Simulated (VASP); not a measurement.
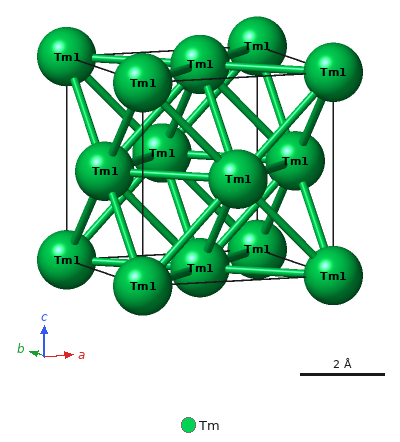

Figure 1. The structure (ball-and-stick view of the cell 4 times as large as that of the calculation, set on its symmetry axes, seen slightly off an axis; atoms are numbered from 1 in the order of the input). Near neighbours in the crystal (not all of them lie inside the picture): Tm has 12 Tm at 3.49 Å.

## Run report: Tm, single-point calculation

The run: single-point calculation of Tm (1 atom in the cell). Method and program: Kohn-Sham DFT of a periodic cell, PBEsol, VASP PAW PBE potentials, recommended, spin-polarised (VASP 6.6.1).

The structure derives from a Materials Project entry. It belongs to a series of runs on one base structure; here: grid = ENCUT=300 k=7x7x7 ISMEAR=1 SIGMA=0.2 PREC=Accurate EDIFF=1e-06 LREAL=False ADDGRID=False LASPH=True.

OSZICAR:
```
N       E                     dE             d eps       ncg     rms          rms(c)
DAV:   1     0.890487097028E+02    0.89049E+02   -0.60317E+03  2374   0.243E+03
DAV:   2     0.627674918428E+01   -0.82772E+02   -0.78364E+02  2102   0.303E+02
DAV:   3    -0.194639192944E+01   -0.82231E+01   -0.80604E+01  2072   0.642E+01
DAV:   4    -0.414421126235E+01   -0.21978E+01   -0.21611E+01  3328   0.222E+01
DAV:   5    -0.416142553738E+01   -0.17214E-01   -0.17205E-01  2150   0.345E+00    0.211E+01
DAV:   6    -0.464733606015E+01   -0.48591E+00   -0.77996E-01  2298   0.152E+01    0.109E+01
DAV:   7    -0.679981169131E+01   -0.21525E+01   -0.30164E+01  2138   0.354E+01    0.502E+01
DAV:   8    -0.468329770307E+01    0.21165E+01   -0.10937E+00  2140   0.239E+01    0.177E+01
DAV:   9    -0.426976675827E+01    0.41353E+00   -0.75287E-01  2240   0.163E+01    0.196E+00
DAV:  10    -0.430603169803E+01   -0.36265E-01   -0.11045E-01  2574   0.381E+00    0.278E+00
DAV:  11    -0.430058323319E+01    0.54485E-02   -0.12020E-02  2884   0.145E+00    0.224E+00
DAV:  12    -0.429197284209E+01    0.86104E-02   -0.11407E-03  2980   0.561E-01    0.185E+00
DAV:  13    -0.430173689299E+01   -0.97641E-02   -0.23658E-01  2562   0.163E+00    0.124E+00
DAV:  14    -0.430270047841E+01   -0.96359E-03   -0.29808E-03  2234   0.731E-01    0.907E-01
DAV:  15    -0.429535170650E+01    0.73488E-02   -0.24899E-03  2686   0.973E-01    0.791E-01
DAV:  16    -0.429381042577E+01    0.15413E-02   -0.97397E-03  2386   0.102E+00    0.579E-01
DAV:  17    -0.429422754750E+01   -0.41712E-03   -0.12483E-03  2442   0.322E-01    0.430E-01
DAV:  18    -0.429385903563E+01    0.36851E-03   -0.13805E-03  2354   0.560E-01    0.178E-01
DAV:  19    -0.429385268357E+01    0.63521E-05   -0.18425E-04  2368   0.104E-01    0.513E-02
DAV:  20    -0.429384701992E+01    0.56636E-05   -0.15439E-05  2492   0.323E-02    0.262E-02
DAV:  21    -0.429384588729E+01    0.11326E-05   -0.22548E-06  1820   0.203E-02    0.104E-02
DAV:  22    -0.429384688793E+01   -0.10006E-05   -0.77653E-07  1534   0.135E-02    0.499E-03
DAV:  23    -0.429384647360E+01    0.41433E-06   -0.29063E-07  1264   0.734E-03
   1 F= -.42938465E+01 E0= -.42878341E+01  d E =-.180370E-01  mag=     1.0685
```

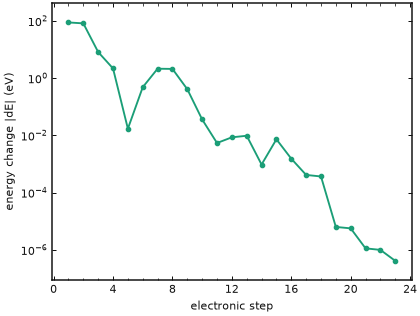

Figure 2. Convergence of the self-consistent field: energy change |dE| against the electronic step. It takes 23 electronic steps. The density is held fixed in the first few steps, and dE rises again when its update begins.

Parts of OUTCAR:
```
EDIFF = 1E-6
   ENCUT = 300
   GGA = PS
   ISIF = 2
   ISMEAR = 1
   ISPIN = 2
   LASPH = True
   LORBIT = 11
   LREAL = False
   NELM = 100
   PREC = Accurate

 Found     20 irreducible k-points:

 Following reciprocal coordinates:
            Coordinates               Weight
  0.000000  0.000000  0.000000      1.000000
  0.142857  0.000000  0.000000      8.000000
  0.285714  0.000000  0.000000      8.000000
  0.428571  0.000000  0.000000      8.000000
  0.142857  0.142857  0.000000      6.000000
  0.285714  0.142857  0.000000     24.000000
   k-points           NKPTS =     20   k-points in BZ     NKDIM =     20   number of bands    NBANDS=     22
   number of dos      NEDOS =    301   number of ions     NIONS =      1
   total plane-waves  NPLWV =   8000
   dimension x,y,z NGX =    20 NGY =   20 NGZ =   20
   dimension x,y,z NGXF=    40 NGYF=   40 NGZF=   40
   ions per type =               1
   NGX,Y,Z   is equivalent  to a cutoff of   9.53,  9.53,  9.53 a.u.
   NGXF,Y,Z  is equivalent  to a cutoff of  19.05, 19.05, 19.05 a.u.
 SYSTEM =  unknown system
   PREC   = accura    normal or accurate (medium, high low for compatibility)
   ISTART =      0    job   : 0-new  1-cont  2-samecut
   ICHARG =      2    charge: 1-file 2-atom 10-const
   ISPIN  =      2    spin polarized calculation?
   LNONCOLLINEAR =      F non collinear calculations
   LSORBIT =      F    spin-orbit coupling
   LASPH  =      T    aspherical Exc in radial PAW
   ENCUT  =  300.0 eV  22.05 Ry    4.70 a.u.   4.93  4.93  4.93*2*pi/ulx,y,z
   NELM   =    100;   NELMIN=  2; NELMDL= -5     # of ELM steps
   EDIFF  = 0.1E-05   stopping-criterion for ELM
   LREAL  =      F    real-space projection
   EDIFFG = 0.1E-04   stopping-criterion for IOM
   NSW    =      0    number of steps for IOM
   IBRION =     -1    ionic relax: 0-MD 1-quasi-New 2-CG
   NFREE  =      0    steps in history (QN), initial steepest desc. (CG)
   ISIF   =      2    stress and relaxation
   ISYM   =      2    0-nonsym 1-usesym 2-fastsym
   POTIM  = 0.5000    time-step for ionic-motion
   TEBEG  =    0.0;   TEEND  =   0.0 temperature during run
   PSTRESS=    0.0 pullay stress
   NELECT =      23.0000    total number of electrons
   NUPDOWN=      -1.0000    fix difference up-down
   EMIN   =  10.00;   EMAX   =-10.00  energy-range for DOS
   EFERMI =   0.00;   METHOD = LEGACY
   ISMEAR =     1;   SIGMA  =   0.20  broadening in eV -4-tet -1-fermi 0-gaus
   EFERMI_NEDOS =   21; number of points for ismear=-14 and -15
   IALGO  =     38    algorithm
   IMIX   =      4    mixing-type and parameters
     AMIX     =   0.40;   BMIX     =  1.00
     AMIX_MAG =   1.60;   BMIX_MAG =  1.00
  volume/ion in A,a.u.               =      30.07       202.90
  Fermi-wavevector in a.u.,A,eV,Ry     =   1.497239  2.829371 30.500515  2.241725
  Thomas-Fermi vector in A             =   2.609152
   LORBIT       =     11    0 simple, 1 ext, 2 COOP (PROOUT), +10 PAW based schemes
   GGA     = PS    functional components
   LHFCALC =     F    Hartree Fock is set to
   AEXX    =    0.0000 exact exchange contribution
   IVDW    =     0    specifies the selected vdW correction
   LEPSILON=     F    determine dielectric tensor
   LRPA    =     F    only Hartree local field effects (RPA)
 spin polarized calculation
 Methfessel and Paxton  Order N= 1 SIGMA  =   0.20
  energy-cutoff  :      300.00
  volume of cell :       30.07
 maximum number of plane-waves:       363
   NGX =  9   NGY =  9   NGZ =  9

 number of electron      23.0000026 magnetization       1.0686576

 Free energy of the ion-electron system (eV)
  ---------------------------------------------------
  ext. energy  EPLUGINS =         0.00000000
  ---------------------------------------------------
  free energy    TOTEN  =        -4.29384647 eV

  energy without entropy =       -4.27580949  energy(sigma->0) =       -4.28783414

 E-fermi :   2.1195     XC(G=0): -10.4268     alpha+bet : -8.7564

 val. band max:        2.1166987793   @ k =  -0.4286   0.2857   0.0000
 cond. band min:       2.1195524593   @ k =  -0.2857   0.2857   0.0000
 fundamental gap:      0.0028536801
 Fermi energy:         2.1194827378

 spin component 1

 k-point     1 :       0.0000    0.0000    0.0000
  band No.  band energies     occupation
      1     -48.2702      1.00000
      2     -21.1790      1.00000
      3     -21.1790      1.00000
      4     -21.1790      1.00000
      5      -3.1188      1.00000
      6       0.5263      1.00000
      7       0.8101      1.00000
      8       0.8101      1.00000
      9       0.8101      1.00000
     10       1.2308      1.00000
     11       1.2308      1.00000
     12       1.2308      1.00000
     13       5.0576     -0.00000
     14       5.0576     -0.00000
     15       5.0576     -0.00000
     16       7.5446      0.00000
     17       7.5446      0.00000
     18      12.6896      0.00000
     19      15.9730      0.00000
     20      15.9730      0.00000
     21      15.9730      0.00000
     22      18.0003      0.00000

 k-point     2 :       0.1429    0.0000    0.0000
  band No.  band energies     occupation
      1     -48.2620      1.00000
      2     -21.3071      1.00000
      3     -21.1950      1.00000
      4     -21.1950      1.00000
      5      -2.5551      1.00000
      6       0.5384      1.00000
      7       0.8006      1.00000
      8       0.8252      1.00000
      9       0.8252      1.00000
     10       1.1971      1.00000
     11       1.1972      1.00000
     12       1.2319      1.00000
     13       4.4643     -0.00000
     14       5.3040     -0.00000
     15       5.3040     -0.00000
     16       7.2892      0.00000
     17       7.2892      0.00000
     18      13.5937      0.00000
     19      14.4081      0.00000
     20      17.1305      0.00000
     21      17.1305      0.00000
     22      20.2539      0.00000

 k-point     3 :       0.2857    0.0000    0.0000
  band No.  band energies     occupation
      1     -48.2435      1.00000
      2     -21.5830      1.00000
      3     -21.2312      1.00000
      4     -21.2312      1.00000
      5      -1.1596      1.00000
      6       0.5800      1.00000
      7       0.7793      1.00000
      8       0.8614      1.00000
      9       0.8614      1.00000
     10       1.1390      1.00000
     11       1.1390      1.00000
     12       1.2336      1.00000
     13       3.5477     -0.00000
     14       5.2537     -0.00000
     15       5.2538     -0.00000
     16       7.7729      0.00000
     17       7.7729      0.00000
     18      12.0690      0.00000
     19      15.4940      0.00000
     20      18.7248      0.00000
     21      19.2686      0.00000
     22      19.2686      0.00000

 k-point     4 :       0.4286    0.0000    0.0000
  band No.  band energies     occupation
      1     -48.2286      1.00000
      2     -21.7937      1.00000
      3     -21.2595      1.00000
      4     -21.2595      1.00000
      5       0.0754      1.00000
      6       0.6308      1.00000
      7       0.7682      1.00000
      8       0.8954      1.00000
      9       0.8954      1.00000
     10       1.1052      1.00000
     11       1.1052      1.00000
     12       1.2362      1.00000
     13       3.2246     -0.00000
     14       4.8568     -0.00000
     15       4.8568     -0.00000
     16       9.1367      0.00000
     17       9.1367      0.00000
     18      11.2996      0.00000
     19      12.7591      0.00000
     20      16.7188      0.00000
     21      16.7188      0.00000
     22      22.3367      0.00000

 k-point     5 :       0.1429    0.1429    0.0000
  band No.  band energies     occupation
      1     -48.2593      1.00000
      2     -21.3039      1.00000
      3     -21.2230      1.00000
      4     -21.2230      1.00000
      5      -2.3683      1.00000
      6       0.5421      1.00000
      7       0.8020      1.00000
      8       0.8269      1.00000
      9       0.8269      1.00000
     10       1.1998      1.00000
     11       1.1998      1.00000
     12       1.2025      1.00000
     13       4.2219     -0.00000
     14       5.5190     -0.00000
     15       5.5190     -0.00000
     16       6.3649      0.00000
     17       7.8491      0.00000
     18      14.3612      0.00000
     19      15.0763      0.00000
     20      16.4196      0.00000
     21      16.4196      0.00000
     22      21.7309      0.00000

 k-point     6 :       0.2857    0.1429    0.0000
  band No.  band energies     occupation
      1     -48.2442      1.00000
      2     -21.5071      1.00000
      3     -21.2662      1.00000
      4     -21.2595      1.00000
      5      -1.2315      1.00000
      6       0.5742      1.00000
      7       0.7879      1.00000
      8       0.8532      1.00000
      9       0.8561      1.00000
     10       1.1430      1.00000
     11       1.1583      1.00000
     12       1.2027      1.00000
     13       3.4833     -0.00000
     14       5.0038     -0.00000
     15       5.8042     -0.00000
     16       6.7506      0.00000
     17       8.3126      0.00000
     18      13.5920      0.00000
     19      16.1843      0.00000
     20      17.0583      0.00000
     21      17.3617      0.00000
     22      19.6933      0.00000

 [... further k-points ...]

 spin component 2

 k-point     1 :       0.0000    0.0000    0.0000
  band No.  band energies     occupation
      1     -47.7449      1.00000
      2     -20.8284      1.00000
      3     -20.8284      1.00000
      4     -20.8284      1.00000
      5      -3.3131      1.00000
      6       1.8970      1.03321
      7       1.8970      1.03321
      8       1.8970      1.03321
      9       1.9676      0.97888
     10       1.9921      0.93583
     11       1.9921      0.93583
     12       1.9922      0.93577
     13       4.9806     -0.00000
     14       4.9806     -0.00000
     15       4.9806     -0.00000
     16       7.5892      0.00000
     17       7.5892      0.00000
     18      12.3899      0.00000
     19      15.8780      0.00000
     20      15.8780      0.00000
     21      15.8780      0.00000
     22      17.8004      0.00000

 k-point     2 :       0.1429    0.0000    0.0000
  band No.  band energies     occupation
      1     -47.7362      1.00000
      2     -20.9649      1.00000
      3     -20.8454      1.00000
      4     -20.8453      1.00000
      5      -2.7428      1.00000
      6       1.8547      1.03414
      7       1.8547      1.03414
      8       1.8983      1.03292
      9       1.9619      0.98694
     10       1.9795      0.95990
     11       2.0096      0.89600
     12       2.0096      0.89595
     13       4.3934     -0.00000
     14       5.2378     -0.00000
     15       5.2378     -0.00000
     16       7.3254      0.00000
     17       7.3254      0.00000
     18      13.3656      0.00000
     19      14.2532      0.00000
     20      17.0521      0.00000
     21      17.0521      0.00000
     22      20.1070      0.00000

 k-point     3 :       0.2857    0.0000    0.0000
  band No.  band energies     occupation
      1     -47.7166      1.00000
      2     -21.2578      1.00000
      3     -20.8835      1.00000
      4     -20.8835      1.00000
      5      -1.3401      1.00000
      6       1.7840      1.01953
      7       1.7840      1.01953
      8       1.9000      1.03252
      9       1.9327      1.01683
     10       1.9851      0.94976
     11       2.0567      0.75173
     12       2.0567      0.75167
     13       3.5052     -0.00000
     14       5.2091     -0.00000
     15       5.2091     -0.00000
     16       7.7998      0.00000
     17       7.7998      0.00000
     18      11.9712      0.00000
     19      15.4173      0.00000
     20      18.4589      0.00000
     21      19.2128      0.00000
     22      19.2128      0.00000

 k-point     4 :       0.4286    0.0000    0.0000
  band No.  band energies     occupation
      1     -47.7008      1.00000
      2     -21.4805      1.00000
      3     -20.9135      1.00000
      4     -20.9135      1.00000
      5      -0.1181      1.00000
      6       1.7424      1.01137
      7       1.7424      1.01137
      8       1.8902      1.03440
      9       1.9033      1.03162
     10       2.0854      0.64185
     11       2.1084      0.54678
     12       2.1084      0.54671
     13       3.1731     -0.00000
     14       4.8091     -0.00000
     15       4.8091     -0.00000
     16       9.1985      0.00000
     17       9.1985      0.00000
     18      11.2774      0.00000
     19      12.6334      0.00000
     20      16.5702      0.00000
     21      16.5702      0.00000
     22      22.0771      0.00000

 k-point     5 :       0.1429    0.1429    0.0000
  band No.  band energies     occupation
      1     -47.7333      1.00000
      2     -20.9617      1.00000
      3     -20.8750      1.00000
      4     -20.8750      1.00000
      5      -2.5531      1.00000
      6       1.8570      1.03441
      7       1.8570      1.03441
      8       1.8637      1.03504
      9       1.9579      0.99203
     10       1.9716      0.97296
     11       2.0138      0.88530
     12       2.0138      0.88529
     13       4.1558     -0.00000
     14       5.4559     -0.00000
     15       5.4559     -0.00000
     16       6.3816      0.00000
     17       7.9035      0.00000
     18      14.0821      0.00000
     19      14.9777      0.00000
     20      16.3479      0.00000
     21      16.3479      0.00000
     22      21.5866      0.00000

 k-point     6 :       0.2857    0.1429    0.0000
  band No.  band energies     occupation
      1     -47.7174      1.00000
      2     -21.1774      1.00000
      3     -20.9206      1.00000
      4     -20.9138      1.00000
      5      -1.4055      1.00000
      6       1.7931      1.02160
      7       1.8048      1.02430
      8       1.8604      1.03476
      9       1.9396      1.01130
     10       1.9550      0.99557
     11       2.0475      0.78383
     12       2.0541      0.76088
     13       3.4467     -0.00000
     14       4.9816     -0.00000
     15       5.7590     -0.00000
     16       6.7307      0.00000
     17       8.3689      0.00000
     18      13.5256      0.00000
     19      16.0225      0.00000
     20      17.0316      0.00000
     21      17.2144      0.00000
     22      19.6275      0.00000

 [... further k-points ...]

------------------------ aborting loop because EDIFF is reached ----------------------------------------

  FORCE on cell =-STRESS in cart. coord.  units (eV):
  Direction    XX          YY          ZZ          XY          YZ          ZX
  --------------------------------------------------------------------------------------
  -------------------------------------------------------------------------------------
  Total       -0.3649887     -0.3649887     -0.3649887     -0.0000000     -0.0000000      0.0000000
  in kB      -19.4496185    -19.4496185    -19.4496185     -0.0000000     -0.0000000      0.0000000
  external PRESSURE =     -19.4496185 kB  Pullay stress =       0.0000000 kB

 VOLUME and BASIS-vectors are now :
 -----------------------------------------------------------------------------
  energy-cutoff  :      300.00
  volume of cell :       30.07
      direct lattice vectors                 reciprocal lattice vectors
     0.000000000  2.468025525  2.468025525    -0.202591098  0.202591098  0.202591098
     2.468025525  0.000000000  2.468025525     0.202591098 -0.202591098  0.202591098
     2.468025525  2.468025525  0.000000000     0.202591098  0.202591098 -0.202591098

 POSITION                                       TOTAL-FORCE (eV/Angst)
 -----------------------------------------------------------------------------------
      0.00000      0.00000      0.00000        -0.000000      0.000000     -0.000000
 -----------------------------------------------------------------------------------
    total drift:                                0.000000      0.000000      0.000000

  FREE ENERGIE OF THE ION-ELECTRON SYSTEM (eV)
  ---------------------------------------------------
  free  energy   TOTEN  =        -4.2938464736 eV

  energy  without entropy=       -4.2758094865  energy(sigma->0) =       -4.28783414

 total charge

# of ion       s       p       d       f       tot
--------------------------------------------------
    1        2.221   5.920   0.403  12.492  21.037

 magnetization (x)

# of ion       s       p       d       f       tot
--------------------------------------------------
    1        0.003  -0.033  -0.064   1.300   1.205
```

CONTCAR:
```
Tm
   1.00000000000000
     0.0000000000000000    2.4680255248999998    2.4680255248999998
     2.4680255248999998    0.0000000000000000    2.4680255248999998
     2.4680255248999998    2.4680255248999998    0.0000000000000000
  Tm
     1
Direct
     0.0000000000000000    0.0000000000000000    0.0000000000000000

  0.00000000E+00  0.00000000E+00  0.00000000E+00
```

This output came from the following input.

INCAR:
```
ADDGRID = False
ALGO = Normal
EDIFF = 1E-6
ENCUT = 300
GGA = PS
ISIF = 2
ISMEAR = 1
ISPIN = 2
LASPH = True
LCHARG = False
LMAXMIX = 6
LORBIT = 11
LREAL = False
LWAVE = False
MAGMOM = 2
NBANDS = 22
NELM = 100
PREC = Accurate
SIGMA = 0.2
```

KPOINTS:
```
k-points
0
Gamma
  7 7 7
```

POSCAR:
```
Tm
1.0
    0.0000000000      2.4680255249      2.4680255249
    2.4680255249      0.0000000000      2.4680255249
    2.4680255249      2.4680255249      0.0000000000
Tm
1
Direct
    0.0000000000      0.0000000000      0.0000000000
```

Launched with:
```bash
cat potpaw_PBE.64/Tm/POTCAR > POTCAR
mpirun -np 1 vasp_std > vasp.out
```

Key numbers:

- outcome: converged
- space group (tolerance 0.01 Å): Fm-3m (225)
- electrons treated: 23
- free energy: −4.2938 eV
- Fermi energy: 2.119 eV
- gap on the k-point mesh: none (metallic)
- net moment of the cell: 1.07 μB
- pressure: −1.94 GPa
- largest force (length of the vector): under 0.001 eV/Å
- hardware: 1 thread of Intel Xeon @ 2.90GHz (Ice Lake), 64 GiB of memory available, shared host
- wall time: 38 s
- peak memory: 0.14 GiB

Remarks:

Settings chosen away from the usual ones: grid = ENCUT=300 k=7x7x7 ISMEAR=1 SIGMA=0.2 PREC=Accurate EDIFF=1e-06 LREAL=False ADDGRID=False LASPH=True. The settings depart from the standard set-up of this series, which can bear on the numbers.
